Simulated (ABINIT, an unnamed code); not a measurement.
# CaO2 (I4/mmm): G0W0 with ABINIT, start to end, part 2 of 3

How does a plane-wave GW calculation on CaO2 (I4/mmm) run from the first input to the gap?

ABINIT 10.8.3; PBEsol and many-body steps on it, plane waves. Known limits of the many-body steps: not at the basis limit; coarse k mesh.

So far. Step 2 (Ground state): The gap is indirect, with the least direct gap 0.16 eV higher.

## 3. Bands along the symmetry lines

Level of this step: DFT, PBEsol, plane waves, norm-conserving pseudopotentials (ABINIT).

The cheap functional maps the bands first; the places of the edges decide which points the dearer methods must see.

Contents of run.abi:

```
acell 3*1.0 Angstrom
rprim 
  -1.640122151100 1.640122151100 3.357568460000
  1.640122151100 -1.640122151100 3.357568460000
  1.640122151100 1.640122151100 -3.357568460000
ntypat 2
znucl 20 8
natom 3
typat 1 2 2
xred 
  0.500000000000 0.500000000000 0.000000000000
  0.887950980000 0.887950980000 0.000000000000
  0.112049020000 0.112049020000 0.000000000000
pp_dirpath "pseudos"
pseudos "Ca.upf, O.upf"
ecut 36
iscf -2
irdden 1
kptopt 0
nkpt 76
kpt 
  0.00000000 0.00000000 0.00000000
  0.00000000 0.00000000 0.06250000
  0.00000000 0.00000000 0.12500000
  0.00000000 0.00000000 0.18750000
  0.00000000 0.00000000 0.25000000
  0.00000000 0.00000000 0.31250000
  0.00000000 0.00000000 0.37500000
  0.00000000 0.00000000 0.43750000
  0.00000000 0.00000000 0.50000000
  0.03125000 0.03125000 0.46875000
  0.06250000 0.06250000 0.43750000
  0.09375000 0.09375000 0.40625000
  0.12500000 0.12500000 0.37500000
  0.15625000 0.15625000 0.34375000
  0.18750000 0.18750000 0.31250000
  0.21875000 0.21875000 0.28125000
  0.25000000 0.25000000 0.25000000
  0.21875000 0.28125000 0.21875000
  0.18750000 0.31250000 0.18750000
  0.15625000 0.34375000 0.15625000
  0.12500000 0.37500000 0.12500000
  0.09375000 0.40625000 0.09375000
  0.06250000 0.43750000 0.06250000
  0.03125000 0.46875000 0.03125000
  0.00000000 0.50000000 0.00000000
  0.00000000 0.43750000 0.00000000
  0.00000000 0.37500000 0.00000000
  0.00000000 0.31250000 0.00000000
  0.00000000 0.25000000 0.00000000
  0.00000000 0.18750000 0.00000000
  0.00000000 0.12500000 0.00000000
  0.00000000 0.06250000 0.00000000
  0.00000000 0.00000000 0.00000000
  0.06250000 0.06250000 -0.06250000
  0.12500000 0.12500000 -0.12500000
  0.18750000 0.18750000 -0.18750000
  0.25000000 0.25000000 -0.25000000
  0.31250000 0.31250000 -0.31250000
  0.37500000 0.37500000 -0.37500000
  0.43750000 0.43750000 -0.43750000
  0.50000000 0.50000000 -0.50000000
  0.47620680 0.52379320 -0.47620680
  0.45241360 0.54758639 -0.45241360
  0.42862041 0.57137959 -0.42862041
  0.40482721 0.59517279 -0.40482721
  0.38103401 0.61896599 -0.38103401
  0.35724081 0.64275919 -0.35724081
  0.33344762 0.66655238 -0.33344762
  0.30965442 0.69034558 -0.30965442
  -0.30965442 0.30965442 0.30965442
  -0.27094762 0.27094762 0.27094762
  -0.23224081 0.23224081 0.23224081
  -0.19353401 0.19353401 0.19353401
  -0.15482721 0.15482721 0.15482721
  -0.11612041 0.11612041 0.11612041
  -0.07741360 0.07741360 0.07741360
  -0.03870680 0.03870680 0.03870680
  0.00000000 0.00000000 0.00000000
  0.00000000 0.00000000 0.50000000
  -0.01491360 0.01491360 0.50000000
  -0.02982721 0.02982721 0.50000000
  -0.04474082 0.04474082 0.50000000
  -0.05965442 0.05965442 0.50000000
  -0.07456802 0.07456802 0.50000000
  -0.08948163 0.08948163 0.50000000
  -0.10439524 0.10439524 0.50000000
  -0.11930884 0.11930884 0.50000000
  0.50000000 0.50000000 -0.11930884
  0.50000000 0.50000000 -0.16689524
  0.50000000 0.50000000 -0.21448163
  0.50000000 0.50000000 -0.26206803
  0.50000000 0.50000000 -0.30965442
  0.50000000 0.50000000 -0.35724082
  0.50000000 0.50000000 -0.40482721
  0.50000000 0.50000000 -0.45241361
  0.50000000 0.50000000 -0.50000000
istwfk *1
nband 18
nbdbuf 2
tolwfr 1e-08
nstep 40
prtwf 0
prtvol 0
indata_prefix "in"
outdata_prefix "out"
tmpdata_prefix "tmp"
```

Started as:

```console
$ OMP_NUM_THREADS=1 mpirun -n 4 abinit run.abi > log
```

Numbers of over 12 decimals in the logs are rounded to 6 here.

The program printed:

```text
.Version 10.8.3 of ABINIT. v10.8.2 released Aug 2026.

 Symmetries : space group I4/m m m (#139); Bravais tI (body-center tetrag.)
[... echo of the input left out ...]
== DATASET  1 ==================================================================
-   mpi_nproc: 4, omp_nthreads: 1 (-1 if OMP is not activated)

--- !DatasetInfo
iteration_state: {dtset: 1, }
dimensions: {natom: 3, nkpt: 76, mband: 18, nsppol: 1, nspinor: 1, nspden: 1, mpw: 2540, }
cutoff_energies: {ecut:  36.0, pawecutdg:  -1.0, }
electrons: {nelect:   2.20000000E+01, charge:   0.00000000E+00, occopt:   1.00000000E+00, tsmear:   1.00000000E-02, }

 Real(R)+Recip(G) space primitive vectors, cartesian coordinates (Bohr,Bohr^-1):
 R(1)= -3.0993817  3.0993817  6.3448848  G(1)=  0.0000000  0.1613225  0.0788036
 R(2)=  3.0993817 -3.0993817  6.3448848  G(2)=  0.1613225  0.0000000  0.0788036
 R(3)=  3.0993817  3.0993817 -6.3448848  G(3)=  0.1613225  0.1613225  0.0000000
 Unit cell volume ucvol=  2.4380009E+02 bohr^3
 Angles (23,13,12)=  1.32604999E+02  1.32604999E+02  6.92751587E+01 degrees

 getcut: wavevector=  0.0000  0.0000  0.0000  ngfft=  45  45  45
         ecut(hartree)=     36.000   => boxcut(ratio)=   2.11257

--- Pseudopotential description ------------------------------------------------
- Ca Generated using ONCVPSP code by D. R. Hamann
- 20.00000  10.00000  180301                  znucl, zion, pspdat
12 -116133 2 -1 1746                          pspcod,pspxc,lmax,lloc,mmax
     nproj     2     2     2
  pspatm : epsatm=   12.46101000
         --- l  ekb(1:nproj) -->
             0   10.054847    0.973777
             1    2.998958    0.458102
             2   -3.447298   -1.091650
 pspatm: atomic psp has been read  and splines computed

- O Generated using ONCVPSP code by D. R. Hamann
-  8.00000   6.00000  180301                  znucl, zion, pspdat
12 -116133 2 -1 936                           pspcod,pspxc,lmax,lloc,mmax
     nproj     2     2     1
  pspatm : epsatm=    6.22910120
         --- l  ekb(1:nproj) -->
[...]
2   -1.335834
 pspatm: atomic psp has been read  and splines computed

--------------------------------------------------------------------------------

================================================================================
 prteigrs : about to open file out_EIG
 Non-SCF case, kpt    1 (  0.00000  0.00000  0.00000), residuals and eigenvalues=
  3.08E-09  2.65E-09  7.78E-09  2.58E-09  9.43E-09  7.01E-09  1.56E-09  3.07E-09
  4.79E-09  3.06E-09  4.80E-09  3.70E-09  2.22E-09  5.65E-09  8.41E-09  4.89E-09
  3.29E-08  1.32E-07
 -1.2373E+00 -5.8574E-01 -5.3953E-01 -5.3718E-01 -5.3718E-01 -3.3263E-01
 -5.9776E-02  6.4125E-02  6.4125E-02  1.4768E-01  1.4768E-01  3.2297E-01
  3.5176E-01  3.9461E-01  4.4209E-01  4.4607E-01  4.8330E-01  4.8330E-01
 Non-SCF case, kpt    2 (  0.00000  0.00000  0.06250), residuals and eigenvalues=
[...]
8.73E-09  6.86E-09
[...]
Non-SCF case, kpt    3 (  0.00000  0.00000  0.12500), residuals and eigenvalues=
[...]
Non-SCF case, kpt   75 (  0.50000  0.50000 -0.45241), residuals and eigenvalues=
[...]
Non-SCF case, kpt   76 (  0.50000  0.50000 -0.50000), residuals and eigenvalues=
[...]
8.5837E-03  4.7400E-02  4.7400E-02  1.8955E-01  1.8955E-01  2.9744E-01
  3.0041E-01  4.1663E-01  4.5222E-01  4.7752E-01  4.7752E-01  4.9084E-01

--- !ResultsGS
iteration_state: {dtset: 1, }
comment   : Summary of ground state results
lattice_vectors:
- [ -3.0993817,   3.0993817,   6.3448848, ]
- [  3.0993817,  -3.0993817,   6.3448848, ]
- [  3.0993817,   3.0993817,  -6.3448848, ]
lattice_lengths: [   7.71167,    7.71167,    7.71167, ]
lattice_angles: [132.605, 132.605,  69.275, ] # degrees, (23, 13, 12)
lattice_volume:   2.4380009E+02
convergence: {deltae:  0.000E+00, res2:  0.000E+00, residm:  9.995E-09, diffor:  0.000E+00, }
etotal    :  -7.16637745E+01
entropy   :   0.00000000E+00
fermie    :   1.89947104E-01
cartesian_stress_tensor: null
pressure_GPa: null
xred      :
- [  5.0000E-01,   5.0000E-01,  -2.2179E-17, Ca]
- [  8.8795E-01,   8.8795E-01,  -3.9387E-17,  O]
- [  1.1205E-01,   1.1205E-01,  -4.9702E-18,  O]
cartesian_forces: null
force_length_stats: {min: null, max: null, mean: null, }

 Integrated electronic density in atomic spheres:
 ------------------------------------------------
 Atom  Sphere_radius  Integrated_density
[...]
================================================================================

 ----iterations are completed or convergence reached----

 Mean square residual over all n,k,spin=   49.815E-10; max=  99.954E-10
 reduced coordinates (array xred) for    3 atoms
[...]
0.887950980000      0.887950980000     -0.000000000000
       0.112049020000      0.112049020000     -0.000000000000

 cartesian coordinates (angstrom) at end:
    1     -0.000000    -0.000000     3.357568
    2     -0.000000     0.000000     5.962712
    3     -0.000000    -0.000000     0.752425
 length scales=  1.889726125908  1.889726125908  1.889726125908 bohr
              =  1.000000000000  1.000000000000  1.000000000000 angstroms
 prteigrs : about to open file out_EIG
 Eigenvalues (hartree) for nkpt=  76  k points:
 kpt#   1, nband= 18, wtk=  1.00000, kpt=  0.0000  0.0000  0.0000 (reduced coord)
[...]
kpt#   2, nband= 18, wtk=  1.00000, kpt=  0.0000  0.0000  0.0625 (reduced coord)
[...]
kpt#   3, nband= 18, wtk=  1.00000, kpt=  0.0000  0.0000  0.1250 (reduced coord)
[...]
kpt#  75, nband= 18, wtk=  1.00000, kpt=  0.5000  0.5000 -0.4524 (reduced coord)
[...]
0.47709    0.49283
 kpt#  76, nband= 18, wtk=  1.00000, kpt=  0.5000  0.5000 -0.5000 (reduced coord)
  -1.23660   -0.57810   -0.55383   -0.53825   -0.53825   -0.34851    0.00858    0.04740
   0.04740    0.18955    0.18955    0.29744    0.30041    0.41663    0.45222    0.47752
   0.47752    0.49084

== END DATASET(S) ==============================================================
================================================================================

 -outvars: echo values of variables after computation  --------
            nband          18
             nkpt          76
          spgroup         139
 [... the other variables as echoed above ...]

 Calculation completed.
```

This step gave:

| Property | Result |
| --- | --- |
| gap | 2.756 eV |
| k of the valence top | 0.4048, 0.5952, -0.4048 |
| k of the conduction bottom | 0.3125, 0.3125, -0.3125 |
| least direct gap | 2.917 eV |

The gap is 2.756 eV, −0.013 eV from the run before at this level.

Electronic bands along the path, in eV, zero at the top of the highest filled band:

| point | band 8 | band 9 | band 10 | band 11 | band 12 | band 13 | band 14 | band 15 |
| --- | --- | --- | --- | --- | --- | --- | --- | --- |
| Γ | -3.43 | -3.43 | -1.15 | -1.15 | 3.62 | 4.40 | 5.57 | 6.86 |
| X | -4.74 | -3.87 | -2.72 | -0.70 | 3.94 | 7.12 | 7.44 | 7.61 |
| P | -4.45 | -4.45 | -1.60 | -1.60 | 3.20 | 7.12 | 7.56 | 7.56 |
| N | -5.40 | -4.44 | -0.93 | -0.24 | 3.00 | 5.69 | 6.45 | 6.93 |
| Γ | -3.43 | -3.43 | -1.15 | -1.15 | 3.62 | 4.40 | 5.57 | 6.86 |
| M | -3.88 | -3.88 | -0.01 | -0.01 | 2.92 | 3.00 | 6.16 | 7.13 |
| S | -4.82 | -4.41 | -0.89 | -0.08 | 3.71 | 5.80 | 5.94 | 6.81 |
| jump to S0 | -4.82 | -4.41 | -0.89 | -0.08 | 3.71 | 5.80 | 5.94 | 6.81 |
| Γ | -3.43 | -3.43 | -1.15 | -1.15 | 3.62 | 4.40 | 5.57 | 6.86 |
| jump to X | -4.74 | -3.87 | -2.72 | -0.70 | 3.94 | 7.12 | 7.44 | 7.61 |
| R | -4.68 | -4.24 | -2.24 | -0.61 | 3.84 | 7.17 | 7.27 | 7.45 |
| jump to G | -4.68 | -4.24 | -2.24 | -0.61 | 3.84 | 7.17 | 7.27 | 7.45 |
| M | -3.88 | -3.88 | -0.01 | -0.01 | 2.92 | 3.00 | 6.16 | 7.13 |

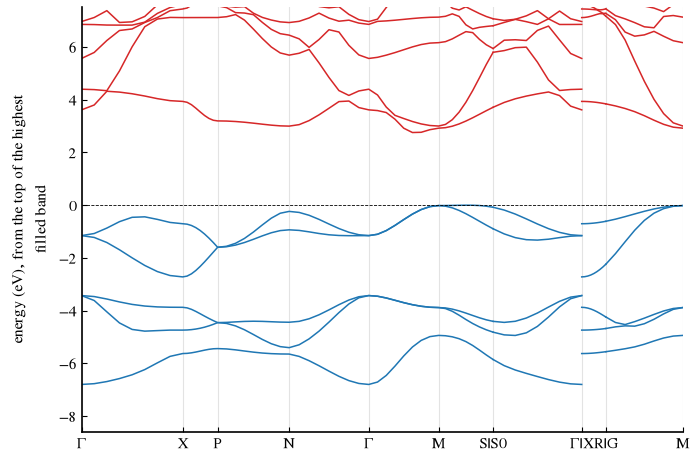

Electronic bands along the path; lines of filled and empty bands in two colours.

## 4. Empty states on the mesh, 4×4×4 mesh, 32 bands

The sums over transitions need many empty states on a uniform mesh; this step solves for them.

Contents of run.abi:

```
acell 3*1.0 Angstrom
rprim 
  -1.640122151100 1.640122151100 3.357568460000
  1.640122151100 -1.640122151100 3.357568460000
  1.640122151100 1.640122151100 -3.357568460000
ntypat 2
znucl 20 8
natom 3
typat 1 2 2
xred 
  0.500000000000 0.500000000000 0.000000000000
  0.887950980000 0.887950980000 0.000000000000
  0.112049020000 0.112049020000 0.000000000000
pp_dirpath "pseudos"
pseudos "Ca.upf, O.upf"
ecut 36
ngkpt 4 4 4
nshiftk 1
shiftk 0 0 0
kptopt 1
chksymbreak 0
iscf -2
irdden 1
istwfk *1
nband 32
nbdbuf 4
tolwfr 1e-09
nstep 60
prtvol 0
indata_prefix "in"
outdata_prefix "out"
tmpdata_prefix "tmp"
```

The program printed:

```text
.Version 10.8.3 of ABINIT. v10.8.2 released Aug 2026.

 Symmetries : space group I4/m m m (#139); Bravais tI (body-center tetrag.)
[... echo of the input left out ...]
== DATASET  1 ==================================================================
-   mpi_nproc: 4, omp_nthreads: 1 (-1 if OMP is not activated)

--- !DatasetInfo
iteration_state: {dtset: 1, }
dimensions: {natom: 3, nkpt: 13, mband: 32, nsppol: 1, nspinor: 1, nspden: 1, mpw: 2540, }
cutoff_energies: {ecut:  36.0, pawecutdg:  -1.0, }
electrons: {nelect:   2.20000000E+01, charge:   0.00000000E+00, occopt:   1.00000000E+00, tsmear:   1.00000000E-02, }

 Real(R)+Recip(G) space primitive vectors, cartesian coordinates (Bohr,Bohr^-1):
 R(1)= -3.0993817  3.0993817  6.3448848  G(1)=  0.0000000  0.1613225  0.0788036
 R(2)=  3.0993817 -3.0993817  6.3448848  G(2)=  0.1613225  0.0000000  0.0788036
 R(3)=  3.0993817  3.0993817 -6.3448848  G(3)=  0.1613225  0.1613225  0.0000000
 Unit cell volume ucvol=  2.4380009E+02 bohr^3
 Angles (23,13,12)=  1.32604999E+02  1.32604999E+02  6.92751587E+01 degrees

 getcut: wavevector=  0.0000  0.0000  0.0000  ngfft=  45  45  45
         ecut(hartree)=     36.000   => boxcut(ratio)=   2.11257

--- Pseudopotential description ------------------------------------------------
- Ca Generated using ONCVPSP code by D. R. Hamann
- 20.00000  10.00000  180301                  znucl, zion, pspdat
12 -116133 2 -1 1746                          pspcod,pspxc,lmax,lloc,mmax
     nproj     2     2     2
  pspatm : epsatm=   12.46101000
         --- l  ekb(1:nproj) -->
             0   10.054847    0.973777
             1    2.998958    0.458102
             2   -3.447298   -1.091650
 pspatm: atomic psp has been read  and splines computed

- O Generated using ONCVPSP code by D. R. Hamann
-  8.00000   6.00000  180301                  znucl, zion, pspdat
12 -116133 2 -1 936                           pspcod,pspxc,lmax,lloc,mmax
     nproj     2     2     1
  pspatm : epsatm=    6.22910120
         --- l  ekb(1:nproj) -->
[...]
2   -1.335834
 pspatm: atomic psp has been read  and splines computed

--------------------------------------------------------------------------------

================================================================================
 prteigrs : about to open file out_EIG
 Non-SCF case, kpt    1 (  0.00000  0.00000  0.00000), residuals and eigenvalues=
  3.72E-10  4.47E-10  2.83E-10  5.20E-10  3.26E-10  6.42E-10  4.20E-10  6.15E-10
  6.16E-10  3.16E-10  1.70E-10  9.77E-11  4.70E-10  7.10E-10  2.94E-10  2.71E-10
  1.34E-10  1.83E-10  2.74E-10  2.29E-10  3.88E-10  2.17E-10  2.87E-10  1.82E-10
[...]
-1.2373E+00 -5.8574E-01 -5.3953E-01 -5.3718E-01 -5.3718E-01 -3.3263E-01
 -5.9776E-02  6.4125E-02  6.4125E-02  1.4768E-01  1.4768E-01  3.2297E-01
  3.5176E-01  3.9461E-01  4.4209E-01  4.4607E-01  4.8330E-01  4.8330E-01
  6.5979E-01  7.6234E-01  9.3167E-01  9.3549E-01  9.8075E-01  9.8075E-01
  1.0056E+00  1.0056E+00  1.1379E+00  1.1815E+00  1.2356E+00  1.2356E+00
  1.2848E+00  1.3217E+00
 prteigrs : prtvol=0 or 1, do not print more k-points.

--- !ResultsGS
iteration_state: {dtset: 1, }
comment   : Summary of ground state results
lattice_vectors:
- [ -3.0993817,   3.0993817,   6.3448848, ]
- [  3.0993817,  -3.0993817,   6.3448848, ]
- [  3.0993817,   3.0993817,  -6.3448848, ]
lattice_lengths: [   7.71167,    7.71167,    7.71167, ]
lattice_angles: [132.605, 132.605,  69.275, ] # degrees, (23, 13, 12)
lattice_volume:   2.4380009E+02
convergence: {deltae:  0.000E+00, res2:  0.000E+00, residm:  9.930E-10, diffor:  0.000E+00, }
etotal    :  -7.16637745E+01
entropy   :   0.00000000E+00
fermie    :   1.89947104E-01
cartesian_stress_tensor: null
pressure_GPa: null
xred      :
- [  5.0000E-01,   5.0000E-01,  -2.2179E-17, Ca]
- [  8.8795E-01,   8.8795E-01,  -3.9387E-17,  O]
- [  1.1205E-01,   1.1205E-01,  -4.9702E-18,  O]
cartesian_forces: null
force_length_stats: {min: null, max: null, mean: null, }

 Integrated electronic density in atomic spheres:
 ------------------------------------------------
 Atom  Sphere_radius  Integrated_density
[...]
================================================================================

 ----iterations are completed or convergence reached----

 Mean square residual over all n,k,spin=   46.259E-11; max=  99.299E-11
 reduced coordinates (array xred) for    3 atoms
[...]
0.887950980000      0.887950980000     -0.000000000000
       0.112049020000      0.112049020000     -0.000000000000

 cartesian coordinates (angstrom) at end:
    1     -0.000000    -0.000000     3.357568
    2     -0.000000     0.000000     5.962712
    3     -0.000000    -0.000000     0.752425
 length scales=  1.889726125908  1.889726125908  1.889726125908 bohr
              =  1.000000000000  1.000000000000  1.000000000000 angstroms
 prteigrs : about to open file out_EIG
 Eigenvalues (hartree) for nkpt=  13  k points:
 kpt#   1, nband= 32, wtk=  0.01563, kpt=  0.0000  0.0000  0.0000 (reduced coord)
[...]
0.48330    0.48330    0.65979    0.76234    0.93167    0.93549    0.98075    0.98075
   1.00557    1.00557    1.13795    1.18155    1.23560    1.23560    1.28477    1.32167
 prteigrs : prtvol=0 or 1, do not print more k-points.

== END DATASET(S) ==============================================================
================================================================================

 -outvars: echo values of variables after computation  --------
            nband          32
             nkpt          13
          spgroup         139
 [... the other variables as echoed above ...]

 Calculation completed.
```

This step gave:

| Quantity | Value |
| --- | --- |
| gap | 2.935 eV |
| k of the valence top | 0.5, 0.5, 0.5 |
| k of the conduction bottom | -0.25, -0.25, 0.25 |
| least direct gap | 2.936 eV |
| k points computed | 13 |
| lowest point of the top converged band, above the valence top | 25.84 eV |

On this mesh the gap is 2.935 eV. The earlier step found 2.769 eV, so this mesh misses an edge.

(Part 2 of 3 ends here.)

[Paths, hosts, dates, memory and timing lines, banners, echoed tables and standing remarks are left out of the program output.]

[Logs are printed without paths, hosts, clocks, repeated set-up lines and the standing remarks that a program may print on its own settings, such as how far it seeks lower states.]

[Runs of the session that timed out or met a known fault of the program may be left out.]

[Hosts, paths, dates, database ids (printed as entryN), source tags and the programs' standing remarks are cut or masked in the printed files.]

[G0W0 gaps are taken among the corrected bands and points alone; a level outside them can change the order at an edge.]

[Where the unnamed code stands beside ABINIT at settings called matched, ABINIT's density can come from a denser mesh and the files from another edition; pairs whose starting gaps differed by over 0.03 eV were left out, so agreement reads better than it is.]
